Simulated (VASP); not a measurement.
# Electron bands of SnSe

SnSe (space group Pnma, No. 62), a = 11.664 Å, b = 4.126 Å and c = 4.701 Å. These bands were computed with PBE and spin–orbit coupling in VASP (2 × 5 × 4 k-points). Dots are the computed points. Zero is the top of the valence band.

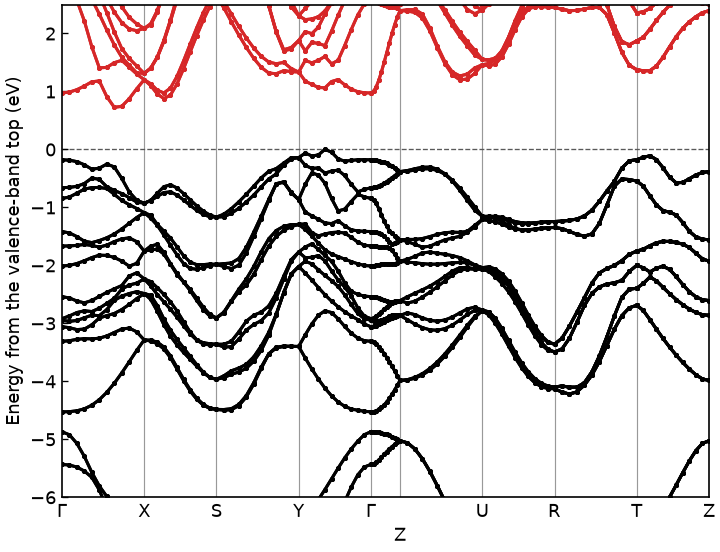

Along this path the valence-band top lies between Y and Γ (about 36 % of the way from Y) and the conduction-band bottom between X and Γ (about 36 % of the way from X). That makes an indirect gap of 0.73 eV. Vertical transitions start at 1.03 eV, between X and Γ (about 36 % of the way from X). The uppermost set of filled bands, 12 in number, spans 4.5 eV on these lines. PBE as a rule gives too small a gap, so the measured one is probably larger.

| point | highest filled (eV) | lowest empty (eV) | difference (eV) |
| --- | --- | --- | --- |
| Γ | −0.18 | 0.97 | 1.15 |
| X | −0.93 | 1.20 | 2.13 |
| S | −1.17 | 2.64 | 3.81 |
| Y | −0.14 | 1.33 | 1.48 |
| Z | −0.38 | 2.39 | 2.78 |
| U | −1.16 | 1.46 | 2.62 |
| R | −1.24 | 2.45 | 3.69 |
| T | −0.18 | 1.37 | 1.55 |

Some of these levels lie outside the frame of the plot.

Run time: 4 min on 8 MPI ranks of AMD EPYC 9R45 (Zen 5), shared host (VASP, SCF and bands, PBE, spin-orbit, SnSe, 8 atoms, k-mesh 2×5×4, cutoff 400 eV).
